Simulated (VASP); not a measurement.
**Cl on the Cs site in Cs2LiYCl6**

How easily does Cl on the Cs site form in Cs2LiYCl6? The host is relaxed first, then a supercell is run with and without the defect. The start is a cell from a database of measured crystal structures.

Main program and level: VASP 6.6.1; LDA; plane waves and PAW (Cs_sv, Y_sv, Cl, Li), in the first sound run; inputs show where later runs differ.

## 1. The host crystal

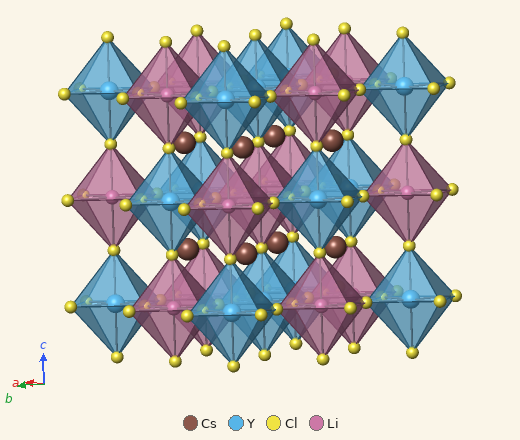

Start, viewed from a free direction; caesium brown, yttrium blue, chlorine yellow, lithium pink. This picture shows the conventional cell, with its axes. Some periodic images of atoms are drawn too.

Structure file:

```
Cs Y Cl Li
1.0
     0.00000    5.24285    5.24285
     5.24285    0.00000    5.24285
     5.24285    5.24285    0.00000
Cs Y Cl Li
2 1 6 1
Cartesian
  7.8643 7.8643 7.8643
  2.6214 2.6214 2.6214
  0.0000 0.0000 0.0000
  5.2428 5.2428 7.8595
  5.2428 5.2428 2.6262
  5.2428 7.8595 5.2428
  7.8595 5.2428 5.2428
  5.2428 2.6262 5.2428
  2.6262 5.2428 5.2428
  5.2428 5.2428 5.2428
```

## 2. The host at zero pressure

First cell and atoms are relaxed at a raised cutoff, so that later runs start from this functional's own cell.

Contents of INCAR:

```
SYSTEM = Cs2LiYCl6
PREC = Normal
ENCUT = 350
EDIFF = 1E-05
NELM = 120
ISMEAR = 0
SIGMA = 0.05
LREAL = Auto
ALGO = Fast
GGA = CA
NBANDS = 46
LORBIT = 11
LWAVE = .FALSE.
LCHARG = .FALSE.
IBRION = 2
NSW = 40
ISIF = 3
EDIFFG = -0.03
POTIM = 0.4
```

Contents of POSCAR:

```
Cs2LiYCl6
1.0
    0.0000000000      5.2428500000      5.2428500000
    5.2428500000      0.0000000000      5.2428500000
    5.2428500000      5.2428500000      0.0000000000
Cs Y Cl Li
2 1 6 1
Direct
    0.7500000000      0.7500000000      0.7500000000
    0.2500000000      0.2500000000      0.2500000000
    0.0000000000      0.0000000000      0.0000000000
    0.7495400000      0.7495400000      0.2504600000
    0.2504600000      0.2504600000      0.7495400000
    0.7495400000      0.2504600000      0.7495400000
    0.2504600000      0.7495400000      0.7495400000
    0.2504600000      0.7495400000      0.2504600000
    0.7495400000      0.2504600000      0.2504600000
    0.5000000000      0.5000000000      0.5000000000
```

Contents of KPOINTS:

```
Automatic mesh
0
Gamma
3 3 3
0 0 0
```

PAW data sets: Cs_sv, Y_sv, Cl and Li (LDA family, release 64).

Started as:

```sh
> export OMP_NUM_THREADS=5
> mpirun -np 1 vasp_std
```

The program printed:

```text
[banner, memory and clock lines left out]
running    1 mpi-ranks, on    1 nodes
 distrk:  each k-point on    1 cores,    1 groups
 distr:  one band on    1 cores,    1 groups
 Offloading initialized ...    1 GPUs detected
 POSCAR found type information on POSCAR CsY ClLi
 POSCAR found :  4 types and      10 ions
 LDA part: xc-table for (Slater(with rela. corr.)+CA(PZ))
 , standard interpolation
 POSCAR, INCAR and KPOINTS ok, starting setup
 FFT: planning ... GRIDC
 FFT: planning ... GRID_SOFT
 FFT: planning ... GRID
 WAVECAR not read
 entering main loop
       N       E                     dE             d eps       ncg     rms          rms(c)
DAV:   1     0.423589612926E+03    0.42359E+03   -0.25480E+04   368   0.994E+02
DAV:   2    -0.123982047429E+02   -0.43599E+03   -0.42555E+03   496   0.233E+02
DAV:   3    -0.471792851806E+02   -0.34781E+02   -0.34696E+02   424   0.713E+01
DAV:   4    -0.482915051371E+02   -0.11122E+01   -0.11111E+01   632   0.118E+01
DAV:   5    -0.483000902301E+02   -0.85851E-02   -0.85833E-02   488   0.104E+00    0.292E+01
RMM:   6    -0.464574951164E+02    0.18426E+01   -0.33910E+00   375   0.495E+00    0.219E+01
RMM:   7    -0.464869517165E+02   -0.29457E-01   -0.46624E+00   398   0.538E+00    0.880E+00
RMM:   8    -0.463435419927E+02    0.14341E+00   -0.20962E+00   389   0.409E+00    0.447E+00
RMM:   9    -0.462752565988E+02    0.68285E-01   -0.24631E-01   410   0.152E+00    0.611E-01
RMM:  10    -0.462817709881E+02   -0.65144E-02   -0.66851E-02   444   0.596E-01    0.594E-01
RMM:  11    -0.462873248052E+02   -0.55538E-02   -0.30454E-02   446   0.395E-01    0.114E+00
RMM:  12    -0.462828585956E+02    0.44662E-02   -0.59303E-03   421   0.293E-01    0.104E+00
RMM:  13    -0.463008471339E+02   -0.17989E-01   -0.14810E-01   523   0.114E+00    0.303E+00
RMM:  14    -0.463021273044E+02   -0.12802E-02   -0.43491E-03   414   0.193E-01    0.302E+00
RMM:  15    -0.462967631507E+02    0.53642E-02   -0.13543E-03   377   0.114E-01    0.270E+00
RMM:  16    -0.462821105673E+02    0.14653E-01   -0.32285E-02   537   0.529E-01    0.791E-01
RMM:  17    -0.462826708235E+02   -0.56026E-03   -0.70047E-04   412   0.921E-02    0.874E-01
RMM:  18    -0.462814278991E+02    0.12429E-02   -0.15517E-03   427   0.113E-01    0.541E-01
RMM:  19    -0.462807110260E+02    0.71687E-03   -0.17459E-03   423   0.114E-01    0.243E-01
RMM:  20    -0.462805732801E+02    0.13775E-03   -0.85286E-04   393   0.710E-02    0.102E-01
RMM:  21    -0.462805747535E+02   -0.14734E-05   -0.34477E-04   397   0.434E-02    0.231E-02
RMM:  22    -0.462805824371E+02   -0.76836E-05   -0.70556E-05   317   0.204E-02
   1 F= -.46280582E+02 E0= -.46280582E+02  d E =-.462806E+02
 curvature:   0.00 expect dE= 0.000E+00 dE for cont linesearch  0.000E+00
 trial: gam= 0.00000 g(F)=  0.189E-02 g(S)=  0.214E+00 ort = 0.000E+00 (trialstep = 0.100E+01)
 search vector abs. value=  0.216E+00
 bond charge predicted
       N       E                     dE             d eps       ncg     rms          rms(c)
DAV:   1    -0.475119110841E+02   -0.12313E+01   -0.22918E+01   406   0.193E+01    0.767E+00
RMM:   2    -0.465827099443E+02    0.92920E+00   -0.20792E+00   385   0.518E+00    0.282E+00
RMM:   3    -0.464265782663E+02    0.15613E+00   -0.91252E-01   384   0.342E+00    0.176E+00
RMM:   4    -0.464222912047E+02    0.42871E-02   -0.94730E-02   398   0.120E+00    0.818E-01
RMM:   5    -0.464253389935E+02   -0.30478E-02   -0.40423E-02   441   0.589E-01    0.371E-01
RMM:   6    -0.464255109841E+02   -0.17199E-03   -0.48397E-03   443   0.246E-01    0.139E-01
RMM:   7    -0.464255588825E+02   -0.47898E-04   -0.12784E-03   457   0.114E-01    0.863E-02
RMM:   8    -0.464256226106E+02   -0.63728E-04   -0.45540E-04   453   0.711E-02    0.217E-02
RMM:   9    -0.464256232977E+02   -0.68708E-06   -0.19033E-04   439   0.397E-02    0.124E-02
RMM:  10    -0.464256304146E+02   -0.71169E-05   -0.68143E-05   312   0.214E-02
   2 F= -.46425630E+02 E0= -.46425630E+02  d E =-.145048E+00
[...]
WARNING in EDDRMM: call to ZHEGV failed, returncode =   6  3     28
[...]
3 F= -.46440147E+02 E0= -.46440147E+02  d E =-.159564E+00
[...]
4 F= -.46468193E+02 E0= -.46468193E+02  d E =-.280461E-01
 trial-energy change:   -0.028046  1 .order   -0.028340   -0.033098   -0.023582
 step:   3.7513(harm=  3.7513)  dis= 0.05015  next Energy=   -46.497706 (dE=-0.576E-01)
 bond charge predicted
       N       E                     dE             d eps       ncg     rms          rms(c)
DAV:   1    -0.466797537227E+02   -0.21156E+00   -0.20004E+01   384   0.155E+01    0.380E+00
RMM:   2    -0.465286257876E+02    0.15113E+00   -0.10831E+00   387   0.407E+00    0.177E+00
RMM:   3    -0.464949001937E+02    0.33726E-01   -0.29505E-01   392   0.207E+00    0.876E-01
RMM:   4    -0.464944403160E+02    0.45988E-03   -0.47892E-02   414   0.779E-01    0.576E-01
RMM:   5    -0.464940383773E+02    0.40194E-03   -0.10427E-02   414   0.349E-01    0.123E-01
RMM:   6    -0.464941284765E+02   -0.90099E-04   -0.39928E-03   421   0.219E-01    0.108E-01
RMM:   7    -0.464942032889E+02   -0.74812E-04   -0.87277E-04   444   0.959E-02    0.462E-02
RMM:   8    -0.464942248550E+02   -0.21566E-04   -0.32821E-04   393   0.529E-02    0.272E-02
WARNING in EDDRMM: call to ZHEGV failed, returncode =   6  3      8
RMM:   9    -0.464942284901E+02   -0.36351E-05   -0.11009E-04   352   0.336E-02    0.242E-02
RMM:  10    -0.464942295822E+02   -0.10920E-05   -0.46755E-05   295   0.200E-02
   5 F= -.46494230E+02 E0= -.46494230E+02  d E =-.540828E-01
 curvature:  -2.10 expect dE=-0.526E-03 dE for cont linesearch -0.455E-03
 trial: gam= 0.00000 g(F)=  0.115E-03 g(S)=  0.136E-03 ort =-0.273E-02 (trialstep = 0.161E+01)
 search vector abs. value=  0.251E-03
 reached required accuracy - stopping structural energy minimisation
```

It took 2 min on 1 × NVIDIA H100 80GB HBM3, 81559 MiB with 1 MPI rank of AMD EPYC 7R13 (Zen 3), card shared with another run, shared host; peak memory 1.7 GiB.

The logs omit lines about the potential files and the build; timing stands in the text.

Parts of OUTCAR (step 2):

```text
ion  position               nearest neighbor table
   1  0.750  0.750  0.750-
   2  0.250  0.250  0.250-
   3  0.000  0.000  0.000-   4 2.63   5 2.63   6 2.63   7 2.63   8 2.63   9 2.63
   4  0.750  0.750  0.250-  10 2.62   3 2.63
   5  0.250  0.250  0.750-  10 2.62   3 2.63
   6  0.750  0.250  0.750-  10 2.62   3 2.63
   7  0.250  0.750  0.750-  10 2.62   3 2.63
   8  0.250  0.750  0.250-  10 2.62   3 2.63
   9  0.750  0.250  0.250-  10 2.62   3 2.63
  10  0.500  0.500  0.500-   4 2.62   5 2.62   6 2.62   7 2.62   8 2.62   9 2.62

  LATTYP: Found a face centered cubic cell.
 ALAT       =    10.4857000000

 Subroutine GETGRP returns: Found 48 space group operations
 (whereof 48 operations were pure point group operations)

The static configuration has the point symmetry O_h .

 Found      4 irreducible k-points:

   k-points           NKPTS =      4   k-points in BZ     NKDIM =      4   number of bands    NBANDS=     46

   dimension x,y,z NGX =    36 NGY =   36 NGZ =   36
   dimension x,y,z NGXF=    72 NGYF=   72 NGZF=   72

   ENCUT  =  350.0 eV  25.72 Ry    5.07 a.u.  11.31 11.31 11.31*2*pi/ulx,y,z

   NELECT =      72.0000    total number of electrons

 k-points in reciprocal lattice and weights: Automatic mesh
   0.00000000  0.00000000  0.00000000       0.037
   0.33333333  0.00000000  0.00000000       0.296
   0.33333333  0.33333333  0.00000000       0.222
  -0.33333333  0.33333333  0.00000000       0.444

 average (electrostatic) potential at core
       1 -46.9110       2 -46.9110       3 -38.0862       4 -96.9375       5 -96.9375
       6 -96.9375       7 -96.9375       8 -96.9375       9 -96.9375      10 -28.5060

 E-fermi :   0.5465

 k-point     1 :       0.0000    0.0000    0.0000
  band No.  band energies     occupation
    ...
     32       0.0276      2.00000
     33       0.0276      2.00000
     34       0.2184      2.00000
     35       0.2184      2.00000
     36       0.2184      2.00000
     37       4.9001      0.00000
     38       4.9001      0.00000
     39       4.9001      0.00000
     40       5.9672      0.00000
     41       6.2145      0.00000
    ...

 k-point     2 :       0.3333    0.0000    0.0000
  band No.  band energies     occupation
    ...
     32      -0.0985      2.00000
     33      -0.0985      2.00000
     34      -0.0386      2.00000
     35      -0.0386      2.00000
     36       0.0125      2.00000
     37       5.1480      0.00000
     38       5.2053      0.00000
     39       5.2053      0.00000
     40       6.9401      0.00000
     41       7.0288      0.00000
    ...

 k-point     3 :       0.3333    0.3333    0.0000
  band No.  band energies     occupation
    ...
     32      -0.3610      2.00000
     33      -0.3610      2.00000
     34      -0.1866      2.00000
     35      -0.1866      2.00000
     36       0.1983      2.00000
     37       5.0356      0.00000
     38       5.4954      0.00000
     39       5.4954      0.00000
     40       6.8187      0.00000
     41       7.1786      0.00000
    ...

  Total        0.1083273      0.1083273      0.1083273      0.0000000      0.0000000     -0.0000000
  in kB        0.6674961      0.6674961      0.6674961      0.0000000      0.0000000     -0.0000000
  external PRESSURE =       0.6674961 kB  Pullay stress =       0.0000000 kB

  energy-cutoff  :      350.00
  volume of cell :      260.02
      direct lattice vectors                 reciprocal lattice vectors
     0.000000000  5.065899695  5.065899695    -0.098699151  0.098699151  0.098699151
     5.065899695  0.000000000  5.065899695     0.098699151 -0.098699151  0.098699151
     5.065899695  5.065899695 -0.000000000     0.098699151  0.098699151 -0.098699151

 POSITION                                       TOTAL-FORCE (eV/Angst)
 -----------------------------------------------------------------------------------
      7.59885      7.59885      7.59885         0.000000     -0.000000      0.000000
      2.53295      2.53295      2.53295         0.000000      0.000000     -0.000000
      0.00000      0.00000      0.00000         0.000000      0.000000      0.000000
      5.06590      5.06590      7.54918         0.000000     -0.000000      0.022252
      5.06590      5.06590      2.58261         0.000000     -0.000000     -0.022252
      5.06590      7.54918      5.06590         0.000000      0.022252     -0.000000
      7.54918      5.06590      5.06590         0.022252     -0.000000     -0.000000
      5.06590      2.58261      5.06590         0.000000     -0.022252     -0.000000
      2.58261      5.06590      5.06590        -0.022252     -0.000000     -0.000000
      5.06590      5.06590      5.06590         0.000000      0.000000      0.000000
 -----------------------------------------------------------------------------------
    total drift:                                0.000000      0.000000      0.000000

  FREE ENERGIE OF THE ION-ELECTRON SYSTEM (eV)
  ---------------------------------------------------
  free  energy   TOTEN  =       -46.4942295822 eV

  energy  without entropy=      -46.4942295822  energy(sigma->0) =      -46.49422958

 reached required accuracy - stopping structural energy minimisation

 total charge
# of ion       s       p       d       f       tot
--------------------------------------------------
    1        1.837   4.687   0.033   0.000   6.557
    2        1.837   4.687   0.033   0.000   6.557
    3        2.190   6.473   0.960   0.108   9.731
    4        1.590   3.548   0.000   0.000   5.138
    5        1.590   3.548   0.000   0.000   5.138
    6        1.590   3.548   0.000   0.000   5.138
    7        1.590   3.548   0.000   0.000   5.138
    8        1.590   3.548   0.000   0.000   5.138
    9        1.590   3.548   0.000   0.000   5.138
   10        0.069   0.173   0.000   0.000   0.242
--------------------------------------------------
tot         15.473  37.309   1.027   0.108  53.918

[... 1 further part left out ...]
```

The gap is read on the k-mesh alone, so it is an upper bound where the band edges lie off the mesh. After so large a change of volume the plane waves of the start cell no longer fit, so the final stress carries a basis-set error. The run keeps the 48 symmetry operations of its start, so it cannot find a distortion of lower symmetry.

Relaxation path:

| step | energy less that of the first step (eV) | largest force (eV/Å) | pressure (GPa) | volume (Å³) |
| --- | --- | --- | --- | --- |
| 1 | 0.0000 | 0.0903 | -2.39 | 288.23 |
| 2 | -0.1450 | 0.2195 | -0.85 | 274.11 |
| 3 | -0.1596 | 0.3573 | -0.14 | 268.69 |
| 4 | -0.1876 | 0.2514 | -0.12 | 266.18 |
| 5 | -0.2136 | 0.0223 | 0.07 | 260.02 |

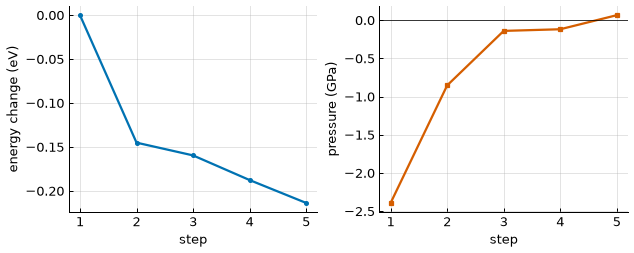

Energy and pressure along the relaxation.

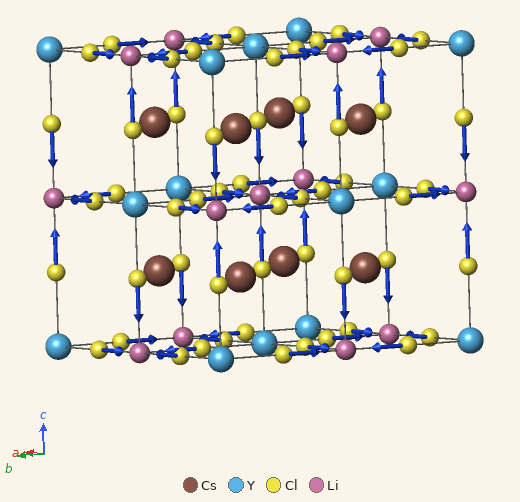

Displacements in the relaxation, exaggerated, measured against the changing cell; the longest in the cell stands for 0.05 Å. Some periodic images of atoms are drawn too.

| conventional cell, symmetrised | before | after | change |
| --- | --- | --- | --- |
| a (Å) | 10.486 | 10.132 | -3.4 % |
| b (Å) | 10.486 | 10.132 | -3.4 % |
| c (Å) | 10.486 | 10.132 | -3.4 % |
| volume (Å³/atom) | 28.82 | 26.00 | -9.8 % |

The atoms that moved most (Å, as changes of fractional coordinates times the final cell):

| atom | dx | dy | dz | length |
| --- | --- | --- | --- | --- |
| Cl4 | 0.000 | 0.000 | -0.045 | 0.045 |
| Cl7 | -0.045 | 0.000 | 0.000 | 0.045 |
| Cl6 | 0.000 | -0.045 | 0.000 | 0.045 |
| Cl5 | 0.000 | 0.000 | 0.045 | 0.045 |
| Cl8 | 0.000 | 0.045 | 0.000 | 0.045 |
| Cl9 | 0.045 | 0.000 | 0.000 | 0.045 |

The relaxed structure:

```cif
data_structure
_symmetry_space_group_name_H-M 'P 1'
_symmetry_Int_Tables_number 1
_cell_length_a 7.1643
_cell_length_b 7.1643
_cell_length_c 7.1643
_cell_angle_alpha 60.000
_cell_angle_beta 60.000
_cell_angle_gamma 60.000
_cell_volume 260.02
loop_
_atom_site_label
_atom_site_type_symbol
_atom_site_fract_x
_atom_site_fract_y
_atom_site_fract_z
_atom_site_occupancy
Cs1 Cs 0.75000 0.75000 0.75000 1
Cs2 Cs 0.25000 0.25000 0.25000 1
Y3 Y 0.00000 0.00000 0.00000 1
Cl4 Cl 0.74510 0.74510 0.25490 1
Cl5 Cl 0.25490 0.25490 0.74510 1
Cl6 Cl 0.74510 0.25490 0.74510 1
Cl7 Cl 0.25490 0.74510 0.74510 1
Cl8 Cl 0.25490 0.74510 0.25490 1
Cl9 Cl 0.74510 0.25490 0.25490 1
Li10 Li 0.50000 0.50000 0.50000 1
```

Numbers from this step:

```
electronic cycles              : 58
electrons                      : 72
free energy (TOTEN)            : -46.49 eV
Fermi energy                   : 0.5465 eV
metallic                       : no
gap on the k-mesh              : 4.682 eV
least direct gap on the k-mesh : 4.682 eV
```

The run ended after 5 ionic steps, 0.214 eV below its first step, once forces and stress met EDIFFG = -0.03.

(Continued in part 2 of 9.)

[Lines on the potential files, build, host, timing and source positions are cut from VASP's logs without a mark.]

[Logs are printed without paths, hosts, clocks, repeated set-up lines and the standing remarks that a program may print on its own settings, such as how far it seeks lower states.]

[Hosts, paths, dates, database ids (printed as entryN), source tags and the programs' standing remarks are cut or masked in the printed files.]

[Runs that stopped without an error message from VASP are left out.]

[In band tables of VASP the shares of atoms and orbitals are scaled to a sum of 1 inside the atoms' spheres.]
